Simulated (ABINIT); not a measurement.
## Hubbard response calculation of SrFeO3 (part 1 of 3)

The run: hubbard response calculation of SrFeO3 (Pm-3m, 5 atoms in the cell). Method and program: Kohn-Sham DFT of a periodic cell, LDA, DFT+U, JTH PAW LDA v2.0, spin-polarised (ABINIT 10.8.3).

The structure derives from a Materials Project entry.

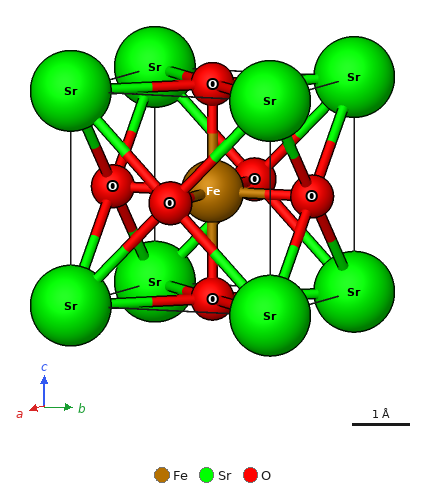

**Figure 1.** The input geometry (ball-and-stick view of the cell of the calculation, seen slightly off an axis). An atom can appear more than once, as a periodic image.

**Input file**
```
# Datasets
ndtset 2

# Pseudopotentials
pp_dirpath "./"
pseudos "Fe.LDA_PW-JTH.xml, Sr.LDA_PW-JTH.xml, O.LDA_PW-JTH.xml"

# Structure
acell 3*1.0 Angstrom
rprim
     3.8288137933     0.0000000000     0.0000000000
     0.0000000000     3.8288137933     0.0000000000
     0.0000000000     0.0000000000     3.8288137933
ntypat 3
znucl 26 38 8
natom 5
typat 1 2 3 3 3
xred
            1/2            1/2            1/2
            0.0            0.0            0.0
            1/2            1/2            0.0
            1/2            0.0            1/2
            0.0            1/2            1/2

# Plane-wave basis
ecut 22.0
pawecutdg 44.0

# k points
kptopt 2
ngkpt 4 4 4
nshiftk 1
shiftk 0.0 0.0 0.0

# Exchange and correlation
ixc 7

# Bands and occupations
nband 28
occopt 3
tsmear 0.00183747

# Spin
nsppol 2
spinat
     0.0000000000     0.0000000000     3.0000000000
     0.0000000000     0.0000000000     0.0000000000
     0.0000000000     0.0000000000     0.0000000000
     0.0000000000     0.0000000000     0.0000000000
     0.0000000000     0.0000000000     0.0000000000
nsym 1

# DFT+U
usepawu 1
lpawu 2 -1 -1
upawu 0.0 0.0 0.0 eV
jpawu 0.0 0.0 0.0 eV
dmatpuopt 2

# SCF cycle
nstep 120
tolvrs 1.0e-9

# Output
prteig 0
prtebands 0
prtden 0
prtwf 0

# Linear response
irdwfk 1
macro_uj 4
pawujat 1
pawujv1 -0.1 eV
pawujv2 0.1 eV
```

**File gs.abi**
```
# Pseudopotentials
pp_dirpath "./"
pseudos "Fe.LDA_PW-JTH.xml, Sr.LDA_PW-JTH.xml, O.LDA_PW-JTH.xml"

# Structure
acell 3*1.0 Angstrom
rprim
     3.8288137933     0.0000000000     0.0000000000
     0.0000000000     3.8288137933     0.0000000000
     0.0000000000     0.0000000000     3.8288137933
ntypat 3
znucl 26 38 8
natom 5
typat 1 2 3 3 3
xred
            1/2            1/2            1/2
            0.0            0.0            0.0
            1/2            1/2            0.0
            1/2            0.0            1/2
            0.0            1/2            1/2

# Plane-wave basis
ecut 22.0
pawecutdg 44.0

# k points
kptopt 2
ngkpt 4 4 4
nshiftk 1
shiftk 0.0 0.0 0.0

# Exchange and correlation
ixc 7

# Bands and occupations
nband 28
occopt 3
tsmear 0.00183747

# Spin
nsppol 2
spinat
     0.0000000000     0.0000000000     3.0000000000
     0.0000000000     0.0000000000     0.0000000000
     0.0000000000     0.0000000000     0.0000000000
     0.0000000000     0.0000000000     0.0000000000
     0.0000000000     0.0000000000     0.0000000000
nsym 1

# DFT+U
usepawu 1
lpawu 2 -1 -1
upawu 0.0 0.0 0.0 eV
jpawu 0.0 0.0 0.0 eV
dmatpuopt 2

# SCF cycle
nstep 120
tolvrs 1.0e-9

# Output
prteig 0
prtebands 0
prtden 0
```

Launched with:
```bash
abinit gs.abi > log 2>&1
ln -s gso_WFK runi_DS1_WFK
ln -s gso_WFK runi_DS2_WFK
abinit run.abi > log 2>&1
lruj runo_DS1_LRUJ.nc runo_DS2_LRUJ.nc > lruj.log 2>&1
```

**Log**
```
.Version 10.8.3 of ABINIT
 DATASET    1 : space group P1 (#  1); Bravais aP (primitive triclinic)
================================================================================
 Values of the parameters that define the memory need for DATASET  1.
     intxc =       0    ionmov =       0      iscf =      17    lmnmax =      18
     lnmax =       6     mgfft =      32  mpssoang =       3    mqgrid =    3001
     natom =       5  nloc_mem =       2    nspden =       2   nspinor =       1
    nsppol =       2      nsym =       1    n1xccc =       1    ntypat =       3
    occopt =       3   xclevel =       1
       mpw =        1877          nfft =       32768          nkpt =          36
 PAW method is used; the additional fine FFT grid is defined by:
   mgfftf=        45    nfftf =     91125
================================================================================
================================================================================

 DATASET    2 : space group P1 (#  1); Bravais aP (primitive triclinic)
================================================================================
 Values of the parameters that define the memory need for DATASET  2.
     intxc =       0    ionmov =       0      iscf =      17    lmnmax =      18
     lnmax =       6     mgfft =      32  mpssoang =       3    mqgrid =    3001
     natom =       5  nloc_mem =       2    nspden =       2   nspinor =       1
    nsppol =       2      nsym =       1    n1xccc =       1    ntypat =       3
    occopt =       3   xclevel =       1
       mpw =        1877          nfft =       32768          nkpt =          36
 PAW method is used; the additional fine FFT grid is defined by:
   mgfftf=        45    nfftf =     91125
================================================================================
================================================================================

--------------------------------------------------------------------------------
------------- Echo of variables that govern the present computation ------------
--------------------------------------------------------------------------------
 -outvars: echo values of preprocessed input variables --------
            acell      1.8897261259E+00  1.8897261259E+00  1.8897261259E+00 Bohr
              amu      5.58470000E+01  8.76200000E+01  1.59994000E+01
         atvshift1      -0.00367   -0.00367   -0.00367   -0.00367   -0.00367
                         0.00367    0.00367    0.00367    0.00367    0.00367
                         0.00000    0.00000    0.00000    0.00000    0.00000
                         0.00000    0.00000    0.00000    0.00000    0.00000
                         0.00000    0.00000    0.00000    0.00000    0.00000
                         0.00000    0.00000    0.00000    0.00000    0.00000
                         0.00000    0.00000    0.00000    0.00000    0.00000
                         0.00000    0.00000    0.00000    0.00000    0.00000
                         0.00000    0.00000    0.00000    0.00000    0.00000
                         0.00000    0.00000    0.00000    0.00000    0.00000
         atvshift2       0.00367    0.00367    0.00367    0.00367    0.00367
                        -0.00367   -0.00367   -0.00367   -0.00367   -0.00367
                         0.00000    0.00000    0.00000    0.00000    0.00000
                         0.00000    0.00000    0.00000    0.00000    0.00000
                         0.00000    0.00000    0.00000    0.00000    0.00000
                         0.00000    0.00000    0.00000    0.00000    0.00000
                         0.00000    0.00000    0.00000    0.00000    0.00000
                         0.00000    0.00000    0.00000    0.00000    0.00000
                         0.00000    0.00000    0.00000    0.00000    0.00000
                         0.00000    0.00000    0.00000    0.00000    0.00000
           diemix      4.50000000E-01
             ecut      2.20000000E+01 Hartree
           irdwfk           1
              ixc           7
           jdtset        1    2
           kptopt           2
         kptrlatt        4    0    0      0    4    0      0    0    4
          kptrlen      2.89416378E+01
            lpawu           2      -1      -1
         macro_uj        4
            natom           5
            nband          28
        natvshift        5
           ndtset           2
            ngfft          32      32      32
          ngfftdg          45      45      45
             nkpt          36
           nspden           2
           nsppol           2
            nstep         120
             nsym           1
           ntypat           3
           occopt           3
        pawecutdg      4.40000000E+01 Hartree
           pawujv1    -3.6749322176E-03 Hartree
           pawujv2     3.6749322176E-03 Hartree
           prtden           0
        prtebands           0
           prteig           0
            prtwf           0
            rprim      3.8288137933E+00  0.0000000000E+00  0.0000000000E+00
                       0.0000000000E+00  3.8288137933E+00  0.0000000000E+00
                       0.0000000000E+00  0.0000000000E+00  3.8288137933E+00
          spgroup           1
           spinat      0.0000000000E+00  0.0000000000E+00  3.0000000000E+00
                       0.0000000000E+00  0.0000000000E+00  0.0000000000E+00
                       0.0000000000E+00  0.0000000000E+00  0.0000000000E+00
                       0.0000000000E+00  0.0000000000E+00  0.0000000000E+00
                       0.0000000000E+00  0.0000000000E+00  0.0000000000E+00
           tolvrs      1.00000000E-09
           tsmear      1.83747000E-03 Hartree
            typat      1  2  3  3  3
          usepawu           1
           useylm           1
           xangst      1.9144068967E+00  1.9144068967E+00  1.9144068967E+00
                       0.0000000000E+00  0.0000000000E+00  0.0000000000E+00
                       1.9144068967E+00  1.9144068967E+00  0.0000000000E+00
                       1.9144068967E+00  0.0000000000E+00  1.9144068967E+00
                       0.0000000000E+00  1.9144068967E+00  1.9144068967E+00
            xcart      3.6177047282E+00  3.6177047282E+00  3.6177047282E+00
                       0.0000000000E+00  0.0000000000E+00  0.0000000000E+00
                       3.6177047282E+00  3.6177047282E+00  0.0000000000E+00
                       3.6177047282E+00  0.0000000000E+00  3.6177047282E+00
                       0.0000000000E+00  3.6177047282E+00  3.6177047282E+00
             xred      5.0000000000E-01  5.0000000000E-01  5.0000000000E-01
                       0.0000000000E+00  0.0000000000E+00  0.0000000000E+00
                       5.0000000000E-01  5.0000000000E-01  0.0000000000E+00
                       5.0000000000E-01  0.0000000000E+00  5.0000000000E-01
                       0.0000000000E+00  5.0000000000E-01  5.0000000000E-01
            znucl       26.00000   38.00000    8.00000

================================================================================

 chkinp: Checking input parameters for consistency, jdtset=   1.

 chkinp: Checking input parameters for consistency, jdtset=   2.

================================================================================
== DATASET  1 ==================================================================

--- !DatasetInfo
iteration_state: {dtset: 1, }
dimensions: {natom: 5, nkpt: 36, mband: 28, nsppol: 2, nspinor: 1, nspden: 2, mpw: 1877, }
cutoff_energies: {ecut:  22.0, pawecutdg:  44.0, }
electrons: {nelect:   4.40000000E+01, charge:   0.00000000E+00, occopt:   3.00000000E+00, tsmear:   1.83747000E-03, }
meta: {optdriver: 0, ionmov: 0, optcell: 0, iscf: 17, paral_kgb: 0, }
...

 Exchange-correlation functional for the present dataset will be:
  LDA: Perdew-Wang 92 LSD fit to Ceperley-Alder data - ixc=7
  J.P.Perdew and Y.Wang, PRB 45, 13244 (1992)

 Real(R)+Recip(G) space primitive vectors, cartesian coordinates (Bohr,Bohr^-1):
 R(1)=  7.2354095  0.0000000  0.0000000  G(1)=  0.1382092  0.0000000  0.0000000
 R(2)=  0.0000000  7.2354095  0.0000000  G(2)=  0.0000000  0.1382092  0.0000000
 R(3)=  0.0000000  0.0000000  7.2354095  G(3)=  0.0000000  0.0000000  0.1382092
 Unit cell volume ucvol=  3.7878201E+02 bohr^3
 Angles (23,13,12)=  9.00000000E+01  9.00000000E+01  9.00000000E+01 degrees

 Coarse grid specifications (used for wave-functions):

 getcut: wavevector=  0.0000  0.0000  0.0000  ngfft=  32  32  32
         ecut(hartree)=     22.000   => boxcut(ratio)=   2.09464

 Fine grid specifications (used for densities):

 getcut: wavevector=  0.0000  0.0000  0.0000  ngfft=  45  45  45
         ecut(hartree)=     44.000   => boxcut(ratio)=   2.03656

--- Pseudopotential description ------------------------------------------------
- pspini: atom type   1  psp file is ./Fe.LDA_PW-JTH.xml
 Pseudopotential format is: paw10
 basis_size (lnmax)=  6 (lmn_size= 18), orbitals=   0   0   1   1   2   2
 Spheres core radius: rc_sph= 2.11531574
 Shapefunction is SIN type: shapef(r)=[sin(pi*r/rshp)/(pi*r/rshp)]**2
 Radius for shape functions =  1.80687083
 Compensation charge density is not taken into account in XC energy/potential

- pspini: atom type   2  psp file is ./Sr.LDA_PW-JTH.xml
 Pseudopotential format is: paw10
 basis_size (lnmax)=  6 (lmn_size= 18), orbitals=   0   0   1   1   2   2
 Spheres core radius: rc_sph= 2.20669967
 Shapefunction is SIN type: shapef(r)=[sin(pi*r/rshp)/(pi*r/rshp)]**2
 Radius for shape functions =  1.70850426
 Compensation charge density is not taken into account in XC energy/potential

- pspini: atom type   3  psp file is ./O.LDA_PW-JTH.xml
 Pseudopotential format is: paw10
 basis_size (lnmax)=  4 (lmn_size=  8), orbitals=   0   0   1   1
 Spheres core radius: rc_sph= 1.41465230
 Shapefunction is SIN type: shapef(r)=[sin(pi*r/rshp)/(pi*r/rshp)]**2
 Radius for shape functions =  1.20231231
 Compensation charge density is not taken into account in XC energy/potential

   2.97190208E+03                                ecore*ucvol(ha*bohr**3)
--------------------------------------------------------------------------------

-inwffil : will read wavefunctions from disk file runi_DS1_WFK

 ******************************************
 DFT+U Method used: FLL
 ******************************************

================================================================================

--- !BeginCycle
iteration_state: {dtset: 1, }
solver: {iscf: 17, nstep: 120, nline: 4, wfoptalg: 10, }
tolerances: {tolvrs: 1.00E-09, }
...
```

Timing: a run of the ABINIT calculation behind this (5 atoms in its input) took 9.5 min of wall time on one thread of Arm Neoverse V1. The host was shared, so the time is rough.
